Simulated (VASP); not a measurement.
# Si: the K edge with and without a core hole

Si in the hexagonal space group P6₃/mmc; a = 2.666 Å and c = 4.506 Å. The absorbing Si atom has 12 Si at 2.67 to 2.73 Å as nearest neighbours. VASP computed the K edge with r²SCAN in a repeated cell of 64 atoms, once without a core hole and once with a full core hole. Lines are broadened by 1 eV, and all curves have the same mean over the range drawn.

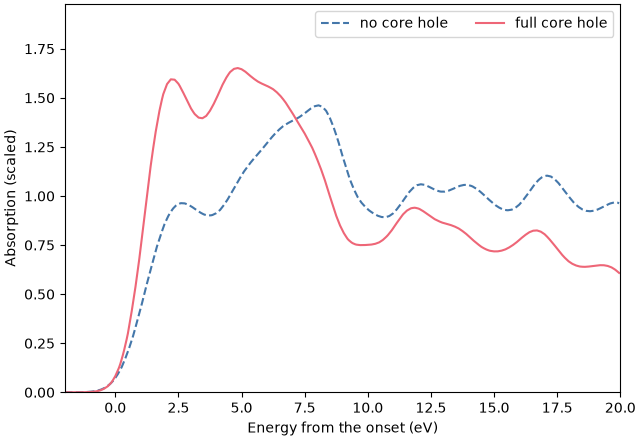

With the hole the first 5 eV of the scaled curve hold 64 % more weight than without it. Counted from the onset, maxima lie at 2.6, 8.0, 12.1 and 17.1 eV without the hole and at 2.2, 4.8, 11.9 and 16.7 eV with it. The absolute energies of the program's axis mean little, so each curve starts at its own onset, where it first reaches 5 % of its greatest height. Si normally takes another structure (Fd3̄m).

The underlying crystal structure is not the ambient form of Si, or its cell was measured under non-ambient conditions.

Run times and hardware (VASP, r2SCAN, Si, 64 atoms, k-mesh 2×2×2, cutoff 400 eV), all on 8 MPI ranks of Intel Xeon 6975P-C (Granite Rapids), shared host:

| run | wall time |
| --- | --- |
| SCF and core-level spectrum, with a core hole | 19 min |
| SCF and core-level spectrum | 17 min |
